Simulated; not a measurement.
# H_i (bond centre, by O) in La2O3 (P-3m1), charge −1, part 2 of 3

One charge state (−1) of a hydrogen interstitial in La2O3 (P-3m1), run in a cell of 90 host atoms with 1 H put in.

Plane-wave PAW DFT, PBE; relaxation and single points of a defect supercell at fixed charge in a uniform background.

So far: Starting point; Geometry, PBE.

**2. Geometry, PBE (continued)**

Level of this step: plane-wave PAW DFT, PBE; relaxation of all atoms of a defect supercell at fixed charge in a uniform background; PAW set soft_1.

Step by step:

| step | energy less that of the first step (eV) | largest force component (eV/Å) |
| --- | --- | --- |
| 1 | 0.0000 | 11.9613 |
| 2 | -3.6138 | 4.5736 |
| 3 | -5.0036 | 2.2638 |
| 4 | -5.6468 | 1.3354 |
| 5 | -5.9936 | 0.4607 |
| 6 | -6.1246 | 0.5227 |
| 7 | -6.2829 | 0.8507 |
| 8 | -6.4475 | 1.2652 |
| 9 | -6.9002 | 2.0689 |
| 10 | -7.4488 | 1.7812 |
| 11 | -7.9044 | 1.0261 |
| 12 | -8.1465 | 0.5062 |
| 13 | -8.2027 | 0.2548 |
| 14 | -8.2438 | 0.2058 |
| 15 | -8.2830 | 0.2264 |
| 16 | -8.3142 | 0.0803 |
| 17 | -8.3239 | 0.0462 |
| 18 | -8.3250 | 0.0172 |
| 19 | -8.3251 | 0.0037 |

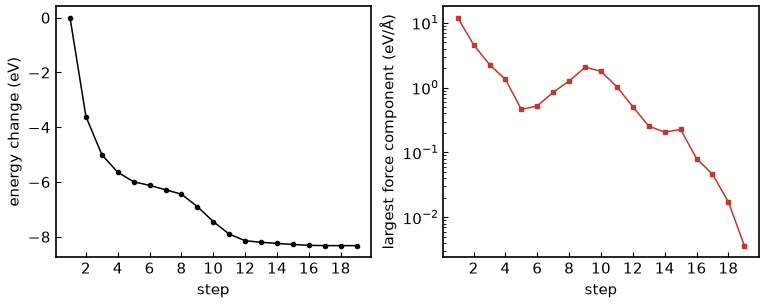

Energy and largest force along the relaxation.

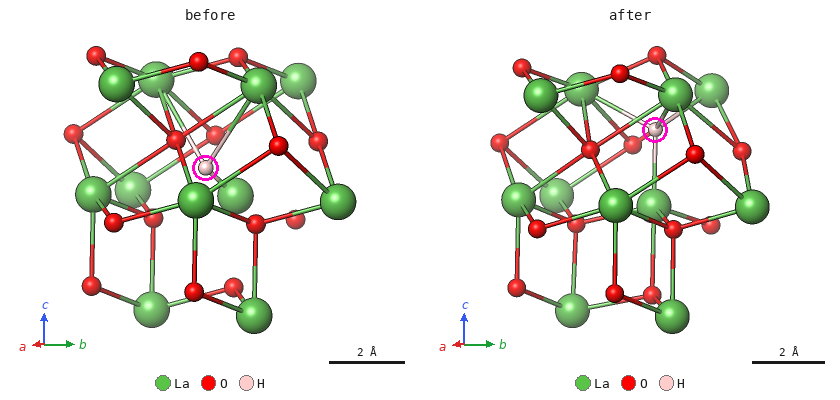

Before and after: the atoms that start within 5 Å of the centre. H91, which moves most, is ringed if it is among them. Bonds to atoms that aren't drawn are left out.

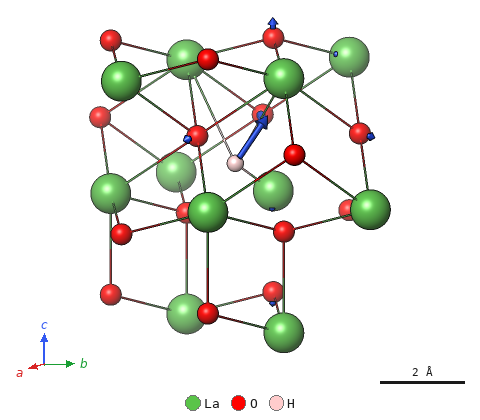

Displacements in the relaxation from the typed sites near the centre, scaled, the mean shift taken out; the longest in the cell stands for 1.68 Å. Bonds to atoms that aren't drawn are left out.

The atoms that moved most (Å, from the sites as typed, ahead of the random displacement, the mean shift of all atoms taken out):

| atom | dx | dy | dz | length |
| --- | --- | --- | --- | --- |
| H91 | -0.972 | 0.561 | 1.247 | 1.678 |
| O58 | 0.011 | -0.006 | 0.382 | 0.382 |
| O90 | 0.247 | -0.143 | -0.053 | 0.290 |
| O60 | -0.223 | -0.139 | -0.054 | 0.269 |
| O70 | 0.009 | 0.263 | -0.053 | 0.268 |
| O53 | 0.010 | -0.006 | -0.190 | 0.190 |
| La56 | 0.011 | -0.006 | 0.160 | 0.160 |
| La51 | 0.010 | -0.006 | -0.137 | 0.138 |

The largest force component ends at 0.0037 eV/Å, within the tolerance of 0.01 eV/Å. The energy fell by 8.33 eV, counted from the randomly displaced start.

Neighbours of H91 at the end:

| atom | distance (Å) |
| --- | --- |
| O58 | 2.091 |
| La51 | 2.153 |
| La47 | 2.436 |
| La87 | 2.437 |
| La57 | 2.439 |
| O90 | 2.601 |
| O60 | 2.602 |
| O70 | 2.602 |

**3. Levels and charges at this geometry**

This run also reports how far each state near the gap is spread.

qm1.point/input.yaml

```yaml
crystal:
  checkpoint: "../qm1.relax_smeared.run"
  host: checkpoint
total_charge: -1
basis:
  ecutwfc: 420
  xc_grid: 2
hamiltonian:
  xc: pbe
  pseudopotentials: { kind: paw, paw: { folder: soft_1 } }
kpoints:
  mp_grid: { grid: [1, 1, 1] }
scf:
  occupations: { method: fermi_dirac, width: 0.01 }
  max_iter: 100
output:
  forces: true
  eigenvalues: true
  charged_corrections:
    epsilon: [4.91, 4.91, 4.84]
    static_epsilon: [26.3, 26.3, 27.07]
    defect_position: [0.611111, 0.722222, 0.438441]
  eigenstates: { localisation: true }
  populations: true
  band_densities: [{ bands: [v1, v1] }, { bands: [c1, c1] }]
  write_density: true
  write_potential: true
  volumetric_format: npy
checkpoint:
  read: "../qm1.relax_smeared.run"
  write: "../qm1.point.run"
  compress: false
  write_wavefunctions: false
  write_every: 100000
```

Command:

```
dft run input.yaml --threads 4 --pin off --max-ram 11304MiB --backend cpu --events-out ev --progress --plain --runs-dir out
```

Numbers of over 12 decimals in the logs are rounded to 6 here.

Output:

```text
[...]
crystal.checkpoint: the structure is that of <dir>, a `relax` run, at its step 19: its result, under pbe at a charge of -1 e; 91 atoms read, 0 with a starting moment; crystal.structure_sha256 for this input is
La: projections on atomic orbitals take those of the free atom [Kr 4d10] 4f0 5s2 5p6 5d1 6s2, of charge +0.00 (hamiltonian.pseudopotentials.projection_atoms); the dataset's partial waves leave at most 1.9e-5 of an orbital's norm unspanned inside its sphere
[...]
Crystal: 91 atoms, lattice volume = 1497.829 Å³
Basis set: ecut = 420 eV, 29333 PW (Γ), exchange–correlation on 160×160×180 points (8 copies of the dense FFT grid, shifted against one another)
Bands: 452, of which v1, the nominal top of the filled ones, is band 361 counted from 1 (360 counted from 0)
Symmetry: 1 space group operations
[...]
k-points: 1
[...]
Stability of the state it starts from, as read at its close in the unpolarized treatment: not read negative (Ritz values of 1 − χ₀K, real part plus size of imaginary part, from 1.1 to 1.4, by its mixing steps under no symmetry)
[...]
SCF iter   1: F=—  HF=-255827.684735 eV  |F-HF|=—  |Δ(HF+E_count)|=         —  Δρ=2.30e-6  dr2=6.75e-8  ethr=2.96e-11  ⟨swp⟩=6.0  Hψ=1153  notcnv=0
[...]
SCF iter   2: F=-255827.684735 eV  HF=-255827.684735 eV  |F-HF|=1.28e-9  |Δ(HF+E_count)|=   3.78e-9  Δρ=1.12e-6  dr2=1.74e-8  ethr=9.35e-12  ⟨swp⟩=8.0  Hψ=2632  notcnv=0
SCF 1 converged in 2 iterations: F = -255827.684735 eV  dr2 = 1.74e-8
[...]
SCF converged after 2 iterations
Free energy (F): -255827.684735 eV
[...]
Internal energy: -255827.684735 eV  (E = F + TS)
E sigma→0 (E₀):  -255827.684735 eV
Fermi energy:    11.753671 eV
[...]
--- Forces (eV/Å), atoms counted from 1 ---
  atom   1  La    -0.00023660     0.00005323     0.00109622
  atom   2  La    -0.00059375     0.00016838    -0.00139228
  [... 38 atoms left out ...]
  atom  41  La     0.00057564     0.00043602     0.00045465
  [... 2 atoms left out ...]
  atom  44  O      0.00044413    -0.00146990    -0.00135852
  [... 2 atoms left out ...]
  atom  47  La     0.00017528     0.00008179    -0.00035410
  [... 3 atoms left out ...]
  atom  51  La     0.00048832     0.00092481     0.00032108
  [... 8 atoms left out ...]
  atom  60  O     -0.00032607    -0.00122126     0.00000564
  [... 20 atoms left out ...]
  atom  81  La    -0.00063684    -0.00021195     0.00090169
  [... 2 atoms left out ...]
  atom  84  O      0.00096672    -0.00004304    -0.00004235
  [... 2 atoms left out ...]
  atom  87  La     0.00158038     0.00047059    -0.00171382
  [... 2 atoms left out ...]
  atom  90  O     -0.00082457     0.00030373     0.00001300
  atom  91  H      0.00010301    -0.00029922     0.00366394
  max |Σ_I F_I| component: 4.56e-5 eV/Å
[...]
F Makov-Payne    = n/a  (the rows are of the electrons' constant alone; dft place-levels tells what screens the charge)
[...]
--- Band table (eV) ---
[...]
--- Löwdin populations: 91 sites ---
  site symbol       q [e]
     0     La     10.1597
     1     La     10.1656
  [... 38 atoms left out ...]
    40     La     10.1540
  [... 2 atoms left out ...]
    43      O      6.4898
  [... 2 atoms left out ...]
    46     La     10.1440
  [... 3 atoms left out ...]
    50     La     10.2428
  [... 8 atoms left out ...]
    59      O      6.6445
  [... 20 atoms left out ...]
    80     La     10.1540
  [... 2 atoms left out ...]
    83      O      6.4898
  [... 2 atoms left out ...]
    86     La     10.1441
  [... 2 atoms left out ...]
    89      O      6.6441
    90      H      1.1337
  spilling = 0.002058 (of n_electrons = 722.000000)
--- Band densities, each state counted as filled ---
  window                                       electrons  max residual (eV)  cut levels
  bands: [v1, v1]                               2.000000             1.6e-9           0
  bands: [c1, c1]                               2.000000             3.6e-5           1
```

The job ended after 22 s (4 threads of Arm Neoverse V1, shared host; peak memory 2.1 GiB).

States next to the filling edge at the first k-point, on the run's own zero (eigenstates.tsv). The participation number counts the atoms that a state is spread over, of 91; bands count from 0.

| spin | band | energy (eV) | occupation | participation | largest share on | share |
| --- | --- | --- | --- | --- | --- | --- |
| both | 355 | 9.337 | 2.00 | 40.5 | O15 | 0.07 |
| both | 356 | 9.337 | 2.00 | 40.6 | O25 | 0.06 |
| both | 357 | 9.369 | 2.00 | 31.2 | O78 | 0.07 |
| both | 358 | 9.375 | 2.00 | 32.0 | O50 | 0.08 |
| both | 359 | 9.375 | 2.00 | 31.9 | O40 | 0.09 |
| both | 360 | 10.272 | 2.00 | 5.9 | H91 | 0.35 |
| both | 361 | 13.242 | 0.00 | 74.7 | La47 | 0.03 |
| both | 362 | 13.242 | 0.00 | 74.7 | La87 | 0.03 |
| both | 363 | 13.383 | 0.00 | 61.6 | La71 | 0.05 |
| both | 364 | 13.388 | 0.00 | 54.4 | La87 | 0.04 |
| both | 365 | 13.388 | 0.00 | 54.4 | La47 | 0.04 |

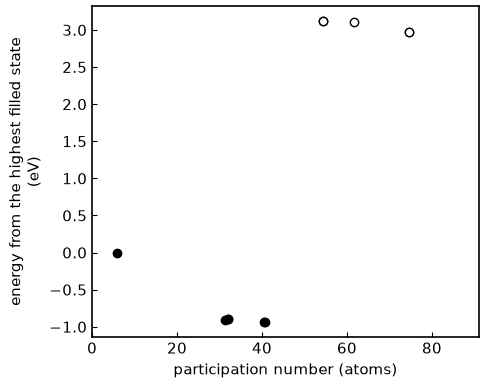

States next to the filling edge at the first k-point: energy against spread. Filled marks are occupied, open marks empty.

Under PBE at the zone centre alone, the highest filled state is spread over 6 of 91 atoms, and the lowest empty one, 2.97 eV above it, is spread over 75 of 91 atoms.

Valence electrons by atom (Löwdin), nearest atoms first, with the excess over far atoms of the same element, which can also hold differences between inequivalent host sites (the log counts sites from 0):

| atom | distance from the centre (Å) | electrons | excess |
| --- | --- | --- | --- |
| La51 | 1.45 | 10.243 | 0.079 |
| O90 | 1.58 | 6.644 | 0.087 |
| H91 | 1.68 | 1.134 | - |
| O44 | 2.45 | 6.490 | -0.067 |
| O84 | 2.45 | 6.490 | -0.067 |
| La47 | 3.00 | 10.144 | -0.020 |
| La87 | 3.00 | 10.144 | -0.020 |
| La41 | 3.11 | 10.154 | -0.010 |

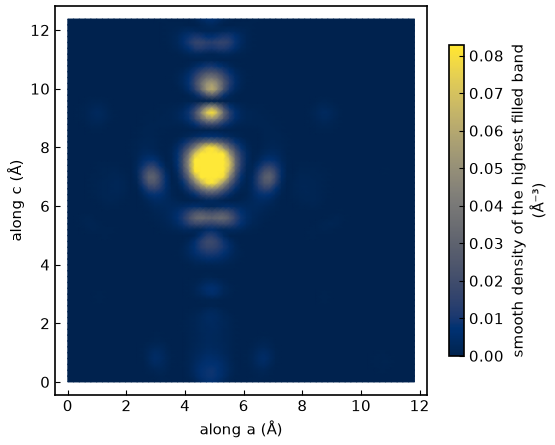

Smooth density of the highest filled band in the ac plane at fractional y = 0.722, through the centre.

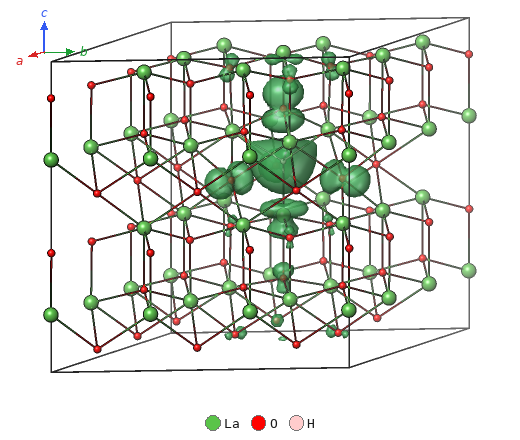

Surface of smooth density of the highest filled band = 0.015 Å⁻³, which holds about 70 % of the integral of its size.

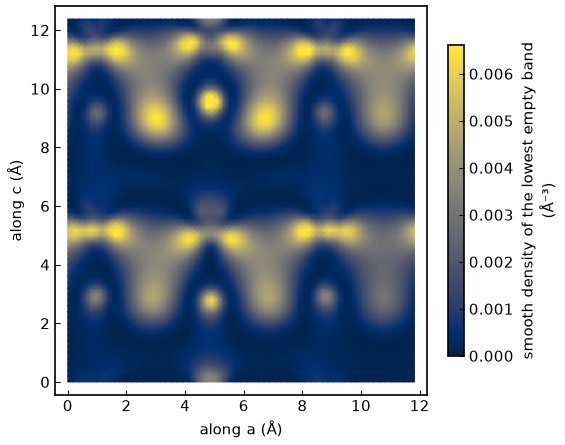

Smooth density of the lowest empty band in the ac plane at fractional y = 0.722, through the centre.

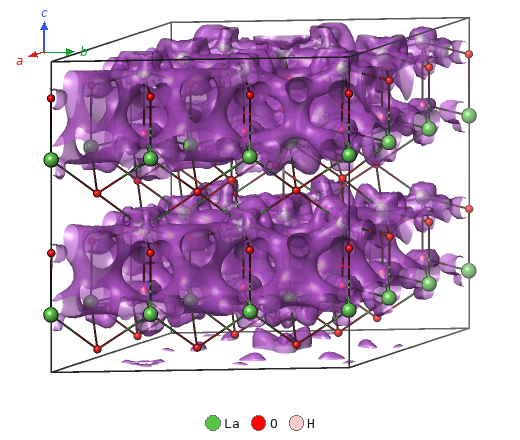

Surface of smooth density of the lowest empty band = 0.0017 Å⁻³, which holds about 70 % of the integral of its size.

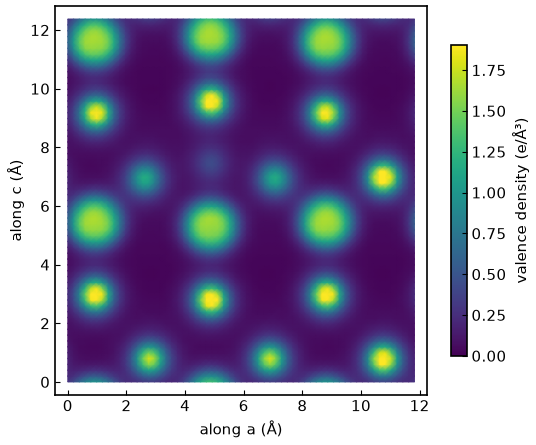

Valence density in the ac plane at fractional y = 0.722, through the centre. It is the smooth field of the valence electrons, not physical close to the nuclei.

(Part 2 of 3 ends here.)

[Logs are printed without paths, hosts, clocks, repeated set-up lines and the standing remarks that a program may print on its own settings, such as how far it seeks lower states.]

[Hosts, paths, dates, database ids (printed as entryN), source tags and the programs' standing remarks are cut or masked in the printed files.]

[A defect's name tells the site on which it was built; relaxed atoms can leave that site.]

[For some hosts the program warned that the k-mesh of the response run may be too coarse for force constants and the static dielectric constant; such warnings are not shown here.]
